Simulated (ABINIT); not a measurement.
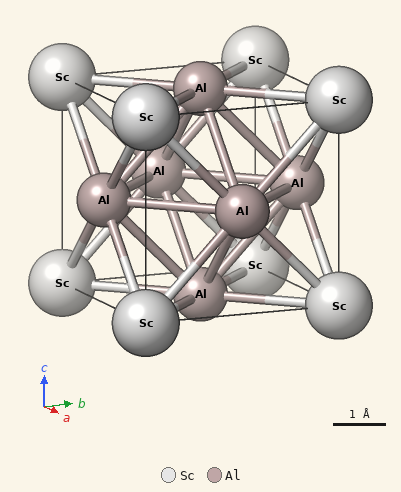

The input geometry (ball-and-stick view of the cell of the calculation, seen slightly off an axis). An atom can appear more than once, as a periodic image. Near neighbours in the periodic cell (some may lie outside the picture): Sc has 12 Al at 2.89 Å; Al has 8 Al at 2.89 Å and 4 Sc at 2.89 Å.

ScAl₃: positron calculation (part 1 of 2)

The run: positron calculation of ScAl₃ (Pm-3m, 4 atoms in the cell). Method and program: Kohn-Sham DFT of a periodic cell, PBE, JTH PAW PBE v2.0, no spin polarisation (ABINIT 10.8.3).

The structure derives from a Materials Project entry.

Log
```
.Version 10.8.3 of ABINIT
 DATASET    1 : space group Pm -3 m (#221); Bravais cP (primitive cubic)
================================================================================
 Values of the parameters that define the memory need for DATASET  1.
     intxc =       0    ionmov =       0      iscf =      17    lmnmax =      18
     lnmax =       6     mgfft =      27  mpssoang =       3    mqgrid =    3001
     natom =       4  nloc_mem =       2    nspden =       1   nspinor =       1
    nsppol =       1      nsym =      48    n1xccc =       1    ntypat =       2
    occopt =       4   xclevel =       2
       mpw =        1043          nfft =       19683          nkpt =          10
 PAW method is used; the additional fine FFT grid is defined by:
   mgfftf=        36    nfftf =     46656
================================================================================
================================================================================

 DATASET    2 : space group Pm -3 m (#221); Bravais cP (primitive cubic)
================================================================================
 Values of the parameters that define the memory need for DATASET  2.
     intxc =       0    ionmov =       0      iscf =      17    lmnmax =      18
     lnmax =       6     mgfft =      27  mpssoang =       3    mqgrid =    3001
     natom =       4  nloc_mem =       2    nspden =       1   nspinor =       1
    nsppol =       1      nsym =      48    n1xccc =       1    ntypat =       2
    occopt =       2   xclevel =       2
       mpw =         511          nfft =       19683          nkpt =           1
 PAW method is used; the additional fine FFT grid is defined by:
   mgfftf=        36    nfftf =     46656
================================================================================
================================================================================

--------------------------------------------------------------------------------
------------- Echo of variables that govern the present computation ------------
--------------------------------------------------------------------------------
 -outvars: echo values of preprocessed input variables --------
            acell      7.7248348677E+00  7.7248348677E+00  7.7248348677E+00 Bohr
              amu      4.49559100E+01  2.69815390E+01
             ecut      1.30000000E+01 Hartree
           getden1          0
           getden2          1
              ixc          11
      ixcpositron1          1
      ixcpositron2         31
           jdtset        1    2
           kptopt1          1
           kptopt2          0
         kptrlatt        5    0    0      0    5    0      0    0    5
          kptrlen1     3.86241743E+01
          kptrlen2     3.00000000E+01
            natom           4
            nband1         14
            nband2          1
           ndtset           2
            ngfft          27      27      27
          ngfftdg          36      36      36
             nkpt1         10
             nkpt2          1
            nline1          4
            nline2         10
           nnsclo1          0
           nnsclo2          2
            nstep          80
             nsym          48
           ntypat           2
           occopt1          4
           occopt2          2
        optforces1          2
        optforces2          0
        optstress1          1
        optstress2          0
        pawecutdg      2.60000000E+01 Hartree
         positron1          0
         positron2          1
           prtden1          1
           prtden2          0
        prtebands           0
           prteig           0
            prtwf           0
           shiftk1     0.00000000E+00  0.00000000E+00  0.00000000E+00
           shiftk2     5.00000000E-01  5.00000000E-01  5.00000000E-01
          spgroup         221
           toldfe1     0.00000000E+00 Hartree
           toldfe2     1.00000000E-07 Hartree
           tolvrs1     1.00000000E-10
           tolvrs2     0.00000000E+00
           tsmear1     4.99791000E-03 Hartree
           tsmear2     1.00000000E-02 Hartree
            typat      1  2  2  2
           useylm           1
           xangst      0.0000000000E+00  0.0000000000E+00  0.0000000000E+00
                       2.0439032836E+00  2.0439032836E+00  0.0000000000E+00
                       0.0000000000E+00  2.0439032836E+00  2.0439032836E+00
                       2.0439032836E+00  0.0000000000E+00  2.0439032836E+00
            xcart      0.0000000000E+00  0.0000000000E+00  0.0000000000E+00
                       3.8624174339E+00  3.8624174339E+00  0.0000000000E+00
                       0.0000000000E+00  3.8624174339E+00  3.8624174339E+00
                       3.8624174339E+00  0.0000000000E+00  3.8624174339E+00
             xred      0.0000000000E+00  0.0000000000E+00  0.0000000000E+00
                       5.0000000000E-01  5.0000000000E-01  0.0000000000E+00
                       0.0000000000E+00  5.0000000000E-01  5.0000000000E-01
                       5.0000000000E-01  0.0000000000E+00  5.0000000000E-01
            znucl       21.00000   13.00000

================================================================================

 chkinp: Checking input parameters for consistency, jdtset=   1.

 chkinp: Checking input parameters for consistency, jdtset=   2.

================================================================================
== DATASET  1 ==================================================================

--- !DatasetInfo
iteration_state: {dtset: 1, }
dimensions: {natom: 4, nkpt: 10, mband: 14, nsppol: 1, nspinor: 1, nspden: 1, mpw: 1043, }
cutoff_energies: {ecut:  13.0, pawecutdg:  26.0, }
electrons: {nelect:   2.00000000E+01, charge:   0.00000000E+00, occopt:   4.00000000E+00, tsmear:   4.99791000E-03, }
meta: {optdriver: 0, ionmov: 0, optcell: 0, iscf: 17, paral_kgb: 0, }
...

 Exchange-correlation functional for the present dataset will be:
  GGA: Perdew-Burke-Ernzerhof functional - ixc=11
  J.P.Perdew, K.Burke, M.Ernzerhof, PRL 77, 3865 (1996)

 Real(R)+Recip(G) space primitive vectors, cartesian coordinates (Bohr,Bohr^-1):
 R(1)=  7.7248349  0.0000000  0.0000000  G(1)=  0.1294526  0.0000000  0.0000000
 R(2)=  0.0000000  7.7248349  0.0000000  G(2)=  0.0000000  0.1294526  0.0000000
 R(3)=  0.0000000  0.0000000  7.7248349  G(3)=  0.0000000  0.0000000  0.1294526
 Unit cell volume ucvol=  4.6096464E+02 bohr^3
 Angles (23,13,12)=  9.00000000E+01  9.00000000E+01  9.00000000E+01 degrees

 Coarse grid specifications (used for wave-functions):

 getcut: wavevector=  0.0000  0.0000  0.0000  ngfft=  27  27  27
         ecut(hartree)=     13.000   => boxcut(ratio)=   2.07371

 Fine grid specifications (used for densities):

 getcut: wavevector=  0.0000  0.0000  0.0000  ngfft=  36  36  36
         ecut(hartree)=     26.000   => boxcut(ratio)=   2.03031

--- Pseudopotential description ------------------------------------------------
- pspini: atom type   1  psp file is ./Sc.GGA_PBE-JTH.xml
 Pseudopotential format is: paw10
 basis_size (lnmax)=  6 (lmn_size= 18), orbitals=   0   0   1   1   2   2
 Spheres core radius: rc_sph= 2.41050872
 Shapefunction is BESSEL type: shapef(r,l)=aa(1,l)*jl(q(1,l)*r)+aa(2,l)*jl(q(2,l)*r)
 Radius for shape functions =  2.10063212
 Compensation charge density is not taken into account in XC energy/potential

- pspini: atom type   2  psp file is ./Al.GGA_PBE-JTH.xml
 Pseudopotential format is: paw10
 basis_size (lnmax)=  4 (lmn_size=  8), orbitals=   0   0   1   1
 Spheres core radius: rc_sph= 1.90363307
 Shapefunction is SIN type: shapef(r)=[sin(pi*r/rshp)/(pi*r/rshp)]**2
 Radius for shape functions =  1.60786206
 Compensation charge density is not taken into account in XC energy/potential

   9.45826179E+01                                ecore*ucvol(ha*bohr**3)
--------------------------------------------------------------------------------

================================================================================

--- !BeginCycle
iteration_state: {dtset: 1, }
solver: {iscf: 17, nstep: 80, nline: 4, wfoptalg: 10, }
tolerances: {tolvrs: 1.00E-10, }
...

     iter   Etot(hartree)      deltaE(h)  residm     nres2
 ETOT  1  -53.272643162678    -5.327E+01 2.919E-01 9.451E-01
 ETOT  2  -53.407452072785    -1.348E-01 1.253E-02 1.797E-01
 ETOT  3  -53.406503264654     9.488E-04 5.630E-03 6.648E-02
 ETOT  4  -53.406426412299     7.685E-05 8.295E-04 1.367E-02
 ETOT  5  -53.406325253450     1.012E-04 8.911E-04 3.982E-04
 ETOT  6  -53.406326754684    -1.501E-06 1.189E-04 2.661E-05
 ETOT  7  -53.406326636699     1.180E-07 5.559E-05 3.062E-06
 ETOT  8  -53.406326639377    -2.678E-09 2.614E-05 2.373E-07
 ETOT  9  -53.406326639238     1.391E-10 1.338E-05 1.842E-08
 ETOT 10  -53.406326639382    -1.437E-10 9.936E-06 1.490E-10
 ETOT 11  -53.406326639400    -1.866E-11 3.965E-06 8.635E-11

 At SCF step   11       nres2   =  8.64E-11 < tolvrs=  1.00E-10 =>converged.

 Cartesian components of stress tensor (hartree/bohr^3)
  sigma(1 1)= -2.95406165E-05  sigma(3 2)=  0.00000000E+00
  sigma(2 2)= -2.95406165E-05  sigma(3 1)=  0.00000000E+00
  sigma(3 3)= -2.95406165E-05  sigma(2 1)=  0.00000000E+00

--- !ResultsGS
iteration_state: {dtset: 1, }
comment   : Summary of ground state results
lattice_vectors:
- [  7.7248349,   0.0000000,   0.0000000, ]
- [  0.0000000,   7.7248349,   0.0000000, ]
- [  0.0000000,   0.0000000,   7.7248349, ]
lattice_lengths: [   7.72483,    7.72483,    7.72483, ]
lattice_angles: [ 90.000,  90.000,  90.000, ] # degrees, (23, 13, 12)
lattice_volume:   4.6096464E+02
convergence: {deltae: -1.866E-11, res2:  8.635E-11, residm:  3.965E-06, diffor: null, }
etotal    :  -5.34063266E+01
entropy   :   0.00000000E+00
fermie    :   3.32834731E-01
cartesian_stress_tensor: # hartree/bohr^3
- [ -2.95406165E-05,   0.00000000E+00,   0.00000000E+00, ]
- [  0.00000000E+00,  -2.95406165E-05,   0.00000000E+00, ]
- [  0.00000000E+00,   0.00000000E+00,  -2.95406165E-05, ]
pressure_GPa:   8.6911E-01
xred      :
- [  0.0000E+00,   0.0000E+00,   0.0000E+00, Sc]
- [  5.0000E-01,   5.0000E-01,   0.0000E+00, Al]
- [  0.0000E+00,   5.0000E-01,   5.0000E-01, Al]
- [  5.0000E-01,   0.0000E+00,   5.0000E-01, Al]
cartesian_forces: # hartree/bohr
- [ -0.00000000E+00,  -0.00000000E+00,  -0.00000000E+00, ]
- [ -0.00000000E+00,  -0.00000000E+00,  -0.00000000E+00, ]
- [ -0.00000000E+00,  -0.00000000E+00,  -0.00000000E+00, ]
- [ -0.00000000E+00,  -0.00000000E+00,  -0.00000000E+00, ]
force_length_stats: {min:   0.00000000E+00, max:   0.00000000E+00, mean:   0.00000000E+00, }
...

 Integrated electronic density in atomic spheres:
 ------------------------------------------------
 Atom  Sphere_radius  Integrated_density
    1        2.41051          9.33836668
    2        1.90363          0.76008411
    3        1.90363          0.76008411
    4        1.90363          0.76008411

================================================================================

 ----iterations are completed or convergence reached----

 Mean square residual over all n,k,spin=   52.973E-09; max=  39.646E-07
 reduced coordinates (array xred) for    4 atoms
       0.000000000000      0.000000000000      0.000000000000
       0.500000000000      0.500000000000      0.000000000000
       0.000000000000      0.500000000000      0.500000000000
       0.500000000000      0.000000000000      0.500000000000
 rms dE/dt=  0.0000E+00; max dE/dt=  0.0000E+00; dE/dt below (all hartree)
    1       0.000000000000      0.000000000000      0.000000000000
    2       0.000000000000      0.000000000000      0.000000000000
    3       0.000000000000      0.000000000000      0.000000000000
    4       0.000000000000      0.000000000000      0.000000000000

 cartesian coordinates (angstrom) at end:
    1      0.00000000000000     0.00000000000000     0.00000000000000
    2      2.04390328360126     2.04390328360126     0.00000000000000
    3      0.00000000000000     2.04390328360126     2.04390328360126
    4      2.04390328360126     0.00000000000000     2.04390328360126

 cartesian forces (hartree/bohr) at end:
    1     -0.00000000000000    -0.00000000000000    -0.00000000000000
    2     -0.00000000000000    -0.00000000000000    -0.00000000000000
    3     -0.00000000000000    -0.00000000000000    -0.00000000000000
    4     -0.00000000000000    -0.00000000000000    -0.00000000000000
 frms,max,avg= 0.0000000E+00 0.0000000E+00   0.000E+00  0.000E+00  0.000E+00 h/b
```

The ABINIT run behind this (4 atoms in its input) needed 7.4 s of wall time on one thread of Arm Neoverse V1. Launch command: `abinit run.abi > log 2>&1`. The host was shared, so the time is rough.
